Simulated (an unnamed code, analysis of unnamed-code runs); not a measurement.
# Charge state 0 of Si_Al in Al2O3 (R-3c), part 2 of 2

How does the lattice of Al2O3 (R-3c) respond to Si_Al at charge 0, and which states lie at the filling edge? The model is a cell of 80 host atoms with 1 Al taken out and 1 Si put in.

unnamed code; plane-wave PAW DFT, PBE; relaxation and single points of a defect supercell.

So far: The starting structure; Relaxation, PBE.

## 3. Single point

Level of this step: plane-wave PAW DFT, PBE; single point of a neutral defect supercell on the structure relaxed with PBE; PAW set soft_1 (unnamed code).

This run also reports how far each state near the gap is spread, and the spin density at the nuclei.

q0_M1.point/input.yaml reads:

```yaml
crystal:
  checkpoint: "../q0_M1.relax_smeared.run"
  host: checkpoint
basis:
  ecutwfc: 420
  xc_grid: 2
hamiltonian:
  xc: pbe
  pseudopotentials: { kind: paw, paw: { folder: soft_1 } }
kpoints:
  mp_grid: { grid: [1, 1, 1] }
magnetization:
  spin_polarized: true
  initial_magnetization: 1
  spin_locking: { lock_magnetization: hard }
scf:
  occupations: { method: fermi_dirac, width: 0.01 }
  max_iter: 100
output:
  forces: true
  eigenvalues: true
  charged_corrections:
    epsilon: [3.29, 3.29, 3.26]
    static_epsilon: [9.66, 9.66, 11.75]
    defect_position: [0.426056, 0.426056, 0.426056]
  eigenstates: { localisation: true }
  populations: true
  efg: {}
  band_densities: [{ bands: [v1, v1] }, { bands: [c1, c1] }]
  write_density: true
  write_potential: true
  volumetric_format: npy
  elf: true
checkpoint:
  read: "../q0_M1.relax_smeared.run"
  write: "../q0_M1.point.run"
  compress: false
  write_wavefunctions: false
  write_every: 100000
```

On the command line:

```sh
$ dft run input.yaml --threads 4 --pin off --max-ram 11304MiB --backend cpu --events-out ev --progress --plain --runs-dir out
```

Numbers of over 12 decimals in the logs are rounded to 6 here.

The log of the run:

```text
[...]
Warning: the atoms were moved onto the symmetric positions of the space group found under crystal.symmetry.tolerance 1.0e-5 (fractional; [...]
Warning: checkpoint.read: the run can stay near the saved state's solution: 11 site(s) moved relative to the saved geometry (max |Δs| = 3.523e-6 fractional); [...]
crystal.checkpoint: the structure is that of <dir>, a `relax` run, at its step 7: its result, under pbe at a charge of 0 e; 80 atoms read, 0 with a starting moment; crystal.structure_sha256 for this input is
[...]
Crystal: 80 atoms, lattice volume = 700.532 Å³
Basis set: ecut = 420 eV, 13721 PW (Γ), exchange–correlation on 144×144×144 points (8 copies of the dense FFT grid, shifted against one another)
Bands: 273, of which v1, the nominal top of the filled ones, is band 193 counted from 1 (192 counted from 0)
Symmetry: 3 space group operations
[...]
k-points: 1
[...]
Starting moments: Σ|m| = 1 μB on 80 of 80 sites; this step starts from the density that it was given
[...]
iter 1 solved again at ethr=1.23e-7 eV; its pass at ethr=3.10e-3 eV (dr2=4.73e-4 eV) is discarded
SCF iter   1: F=—  HF=-44650.534873 eV  |F-HF|=—  |Δ(HF+E_count)|=         —  Δρ=6.76e-7 (↑6.76e-7 ↓5.85e-7)  dr2=8.49e-9  dr2_m=1.17e-10  M=1.000 μB ∫|m|=1.032 μB  β_m=0.30  ethr=1.23e-7  ⟨swp⟩=16.0  Hψ=5300  notcnv=0
eigensolver tolerance schedule: the retry pair's looser diagonalisation over-reported the residual by 55777.91 of it (diagonalisation noise at an unbounded share of the residual, at the tolerance the schedule requests for it); [...]
[...]
SCF iter   2: F=—  HF=-44650.535431 eV  |F-HF|=—  |Δ(HF+E_count)|=   5.58e-4  Δρ=3.62e-7 (↑3.16e-7 ↓3.62e-7)  dr2=2.41e-9  dr2_m=6.26e-11  M=1.000 μB ∫|m|=1.032 μB  β_m=0.28  ethr=2.20e-12  ⟨swp⟩=18.5  Hψ=3859  notcnv=0
SCF iter   3: F=-44650.535431 eV  HF=-44650.535431 eV  |F-HF|=2.62e-10  |Δ(HF+E_count)|=  3.35e-10  Δρ=2.43e-7 (↑2.14e-7 ↓2.43e-7)  dr2=1.12e-9  dr2_m=4.00e-11  M=1.000 μB ∫|m|=1.032 μB  ethr=1.00e-12  ⟨swp⟩=4.0  Hψ=2241  notcnv=0
SCF 1 converged in 3 iterations: F = -44650.535431 eV  dr2 = 1.12e-9
[...]
SCF converged after 3 iterations
Magnetization: 1.0000 μB (193.0000 up, 192.0000 down)
Absolute magnetization: 1.0318 μB (∫|ρ↑−ρ↓|, with the PAW one-centre terms)
[...]
Per-site moments (μB) at R_I (Å): [(0.00402358, 0.764732), (0.020821, 0.736987), (0.00465915, 0.772971), [... 77 left out ...]
Free energy (F): -44650.535431 eV
[...]
Internal energy: -44650.535431 eV  (E = F + TS)
E sigma→0 (E₀):  -44650.535431 eV
Fermi energy:    13.068386 (↑ 14.104411, ↓ 10.231072) eV
[...]
--- Forces (eV/Å), atoms counted from 1 ---
  atom   1  Al     0.00000000    -0.00000000     0.00402008
  atom   2  Si     0.00000000     0.00000000    -0.00196294
  [... 15 atoms left out ...]
  atom  18  O      0.00142545    -0.00262392    -0.00207216
  [... 1 atom left out ...]
  atom  20  O     -0.00145801    -0.00270329     0.00179547
  [... 4 atoms left out ...]
  atom  25  O     -0.00298510     0.00007748    -0.00207216
  atom  26  O     -0.00161211     0.00261432     0.00179547
  [... 6 atoms left out ...]
  atom  33  Al     0.00229538     0.00154853     0.00076555
  [... 13 atoms left out ...]
  atom  47  O      0.00155965     0.00254644    -0.00207216
  [... 1 atom left out ...]
  atom  49  O      0.00307012     0.00008897     0.00179547
  [... 13 atoms left out ...]
  atom  63  Al     0.00019337    -0.00276212     0.00076555
  [... 17 atoms left out ...]
  max |Σ_I F_I| component: 5.44e-6 eV/Å
--- PAW observables at the nuclei: V_zz in 10²¹ V/m², potentials from the cell's mean, atoms counted from 1 ---
  atom   1  Al V_zz =    +1.021504   η = 0.0000   by run symmetry: allowed
            electrostatic potential = -1230.844781 V   contact ρ = 10123.798372 e/Å³   contact ρ_s (e/Å³): all electrons +0.514459, valence +0.525402
  atom   2  Si V_zz =    +0.662346   η = 0.0000   by run symmetry: allowed
[...]
atom  18  O  V_zz =    -4.911410   η = 0.7571   by run symmetry: allowed
[...]
atom  20  O  V_zz =    +6.501274   η = 0.8383   by run symmetry: allowed
[...]
atom  25  O  V_zz =    -4.911410   η = 0.7571   by run symmetry: allowed
[...]
atom  26  O  V_zz =    +6.501274   η = 0.8383   by run symmetry: allowed
[...]
atom  33  Al V_zz =    +0.724143   η = 0.4416   by run symmetry: allowed
[...]
atom  47  O  V_zz =    -4.911410   η = 0.7571   by run symmetry: allowed
[...]
atom  49  O  V_zz =    +6.501274   η = 0.8383   by run symmetry: allowed
[...]
atom  63  Al V_zz =    +0.724143   η = 0.4416   by run symmetry: allowed
[...]
--- Band table (eV) ---
[...]
--- Löwdin populations: 80 sites ---
  site symbol       q [e]    m [muB]
     0     Al      1.7320     0.0177
     1     Si      2.4668     0.0479
  [... 15 atoms left out ...]
    17      O      6.7493     0.0104
  [... 1 atom left out ...]
    19      O      6.7338     0.0115
  [... 4 atoms left out ...]
    24      O      6.7493     0.0104
    25      O      6.7338     0.0115
  [... 6 atoms left out ...]
    32     Al      1.7396     0.0181
  [... 13 atoms left out ...]
    46      O      6.7493     0.0104
  [... 1 atom left out ...]
    48      O      6.7338     0.0115
  [... 13 atoms left out ...]
    62     Al      1.7396     0.0181
  [... 17 atoms left out ...]
  spilling = 0.007652 (of n_electrons = 385.000000)
--- Band densities, each state counted as filled ---
  window                                       electrons  max residual (eV)  cut levels
  bands: [v1, v1]                    1.000000 + 1.000000             9.1e-5           0
  bands: [c1, c1]                    1.000000 + 1.000000             1.5e-4           0
```

Run time: 19 s. Hardware: 4 threads of Arm Neoverse V2, shared host; peak memory 1.4 GiB.

States next to the filling edge at the first k-point, on the run's own zero (eigenstates.tsv). The participation number counts the atoms that a state is spread over, of 80; bands count from 0.

```
spin  band  energy (eV)  occupation  participation  largest share on  share
down   186        7.149        1.00           33.6               O19   0.06
down   187        7.151        1.00           25.5               O45   0.10
down   188        7.151        1.00           25.5               O17   0.11
down   189        7.328        1.00           49.2               O66   0.03
down   190        7.328        1.00           49.2               O60   0.03
down   191        7.366        1.00           49.7               O19   0.03
down   192       13.095        0.00           75.6               Si2   0.03
down   193       15.241        0.00           11.7               Si2   0.25
down   194       15.654        0.00           72.3               Si2   0.03
down   195       15.805        0.00           68.5               Si2   0.04
down   196       16.240        0.00           73.4              Al72   0.02
  up   187        7.139        1.00           25.6               O45   0.10
  up   188        7.139        1.00           25.6               O17   0.10
  up   189        7.318        1.00           49.1               O59   0.03
  up   190        7.318        1.00           49.1               O36   0.03
  up   191        7.355        1.00           49.6               O19   0.03
  up   192       13.041        1.00           75.0               Si2   0.04
  up   193       15.167        0.00           11.7               Si2   0.25
  up   194       15.601        0.00           71.5               Si2   0.03
  up   195       15.756        0.00           69.8               Si2   0.04
  up   196       16.189        0.00           72.8              Al72   0.02
  up   197       16.269        0.00           38.0              Al54   0.07
```

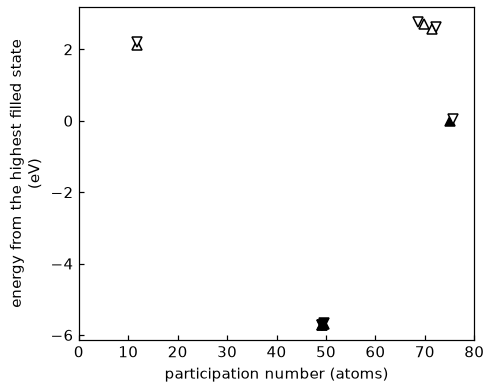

States next to the filling edge at the first k-point: energy against spread. Filled marks are occupied, open marks empty; triangles up and down are the spins.

Under PBE at the zone centre alone, the highest filled state is spin up, spread over 75 of 80 atoms, and the lowest empty one, 0.05 eV above it, is spin down, spread over 76 of 80 atoms.

Valence electrons by atom (Löwdin), nearest atoms first, with the excess over far atoms of the same element, which can also hold differences between inequivalent host sites (the log counts sites from 0):

```
atom  distance from the centre (Å)  electrons  excess
 Si2                          0.04      2.467       -
 O26                          1.76      6.734  -0.057
 O20                          1.77      6.734  -0.057
 O49                          1.77      6.734  -0.057
 O25                          1.93      6.749  -0.042
 O47                          1.93      6.749  -0.042
 O18                          1.94      6.749  -0.042
 Al1                          2.73      1.732  -0.007
```

The atoms' spheres hold 0.42 of the 1 μB, none over 0.03 μB.

Isotropic hyperfine couplings from the contact spin densities (Fermi contact term with core polarisation, no dipolar part), the largest:

```
atom  isotope  distance from the centre (Å)  contact spin density (e/Å³)  A (MHz)
 Si2     29Si                          0.04                         2.75   -362.8
Al71     27Al                          5.80                        0.697    120.5
Al34     27Al                          3.56                        0.621    107.2
Al54     27Al                          3.57                        0.621    107.2
Al64     27Al                          3.56                        0.621    107.2
Al14     27Al                          3.54                        0.601    103.8
Al24     27Al                          3.53                        0.601    103.8
Al44     27Al                          3.54                        0.601    103.8
Al11     27Al                          3.26                        0.599    103.5
Al21     27Al                          3.25                        0.599    103.5
```

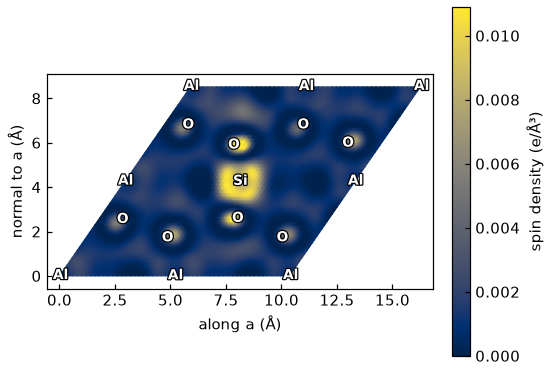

Spin density in the ac plane at fractional y = 0.426, through the centre, with atoms of Si and O and Al within 0.45 Å of it.

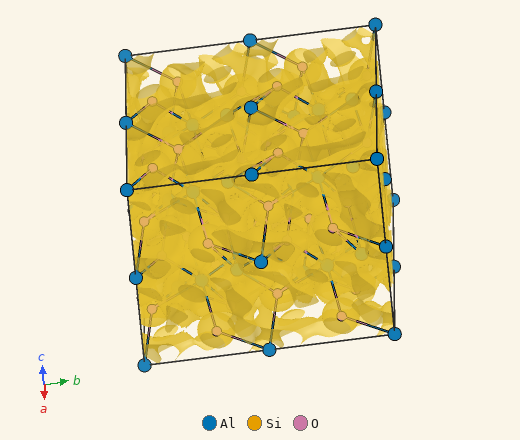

Surface of spin density = 0.0015 e/Å³, which holds about 70 % of the integral of its size. Bonds to atoms that aren't drawn are left out.

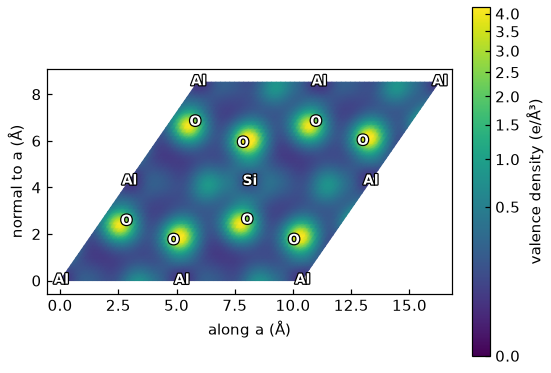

Valence density in the ac plane at fractional y = 0.426, through the centre, with atoms of Si and O and Al within 0.45 Å of it. It is the smooth field of the valence electrons, not physical close to the nuclei. The colour scale is stretched toward low values.

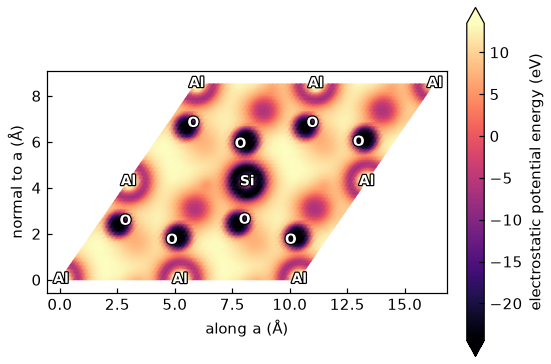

Electrostatic potential energy in the ac plane at fractional y = 0.426, through the centre, with atoms of Si and O and Al within 0.45 Å of it. With pseudopotentials it is smooth inside the atoms' cores, unlike the true potential.

From the caveats of place-levels on the PBE run of this state at the zone centre alone, each cut to its opening words:

- charge 0 (1 μB): its only k-point is the zone centre, where a defect's energies can be off by tenths of an eV or more
- charge 0 (1 μB): flagged: stability check not made

## 4. Outcome

```
charge                                                                 : 0
total moment                                                           : 1.00 μB, locked in the input
energy gained in the first finished relaxation of this state as set up : 2.03 eV, from the randomly displaced start
largest displacement from the ideal sites                              : 0.11 Å
neighbours of Si2                                                      : O 1.79, O 1.79, O 1.79, O 1.91, O 1.91, O 1.91 Å
move of Si2 off its site                                               : 0.05 Å
highest filled state at the first k-point                              : spin up, spread over 75 of 80 atoms
lowest empty state at the first k-point                                : 0.05 eV above it, spin down, spread over 76 of 80 atoms
```

At charge 0 the cell relaxes by 2.03 eV from its start (a figure that depends in part on that start) in its first finished relaxation; after the last one (PBE) atoms stand up to 0.11 Å from the ideal sites; at the first k-point the highest filled state is spread over 75 of 80 atoms and the lowest empty one lies 0.05 eV above it. place-levels (PBE) holds charge 0 at 1 μB, and puts (+1/0) at 5.48 eV above the valence top, with a gap of 5.85 eV. The energy fell by 2.035 eV from the randomly displaced start; against the sites as typed, O20 ends farthest off, by 0.11 Å, once the mean shift is taken out. Under PBE the spin or a carrier reads as spread out; as far as it is, those hyperfine couplings shrink as the cell grows and aren't those of a centre alone. Keep in mind: sampling at the zone centre alone can move energies of charged and open-shell states by tenths of an eV or more in cells of this size; PBE makes the gap too small and tends to spread out bound carriers.

[Logs are printed without paths, hosts, clocks, repeated set-up lines and the standing remarks that a program may print on its own settings, such as how far it seeks lower states.]

[Hosts, paths, dates, database ids (printed as entryN), source tags and the programs' standing remarks are cut or masked in the printed files.]

[A defect's name tells the site on which it was built; relaxed atoms can leave that site.]

[For some hosts the program warned that the k-mesh of the response run may be too coarse for force constants and the static dielectric constant; such warnings are not shown here.]
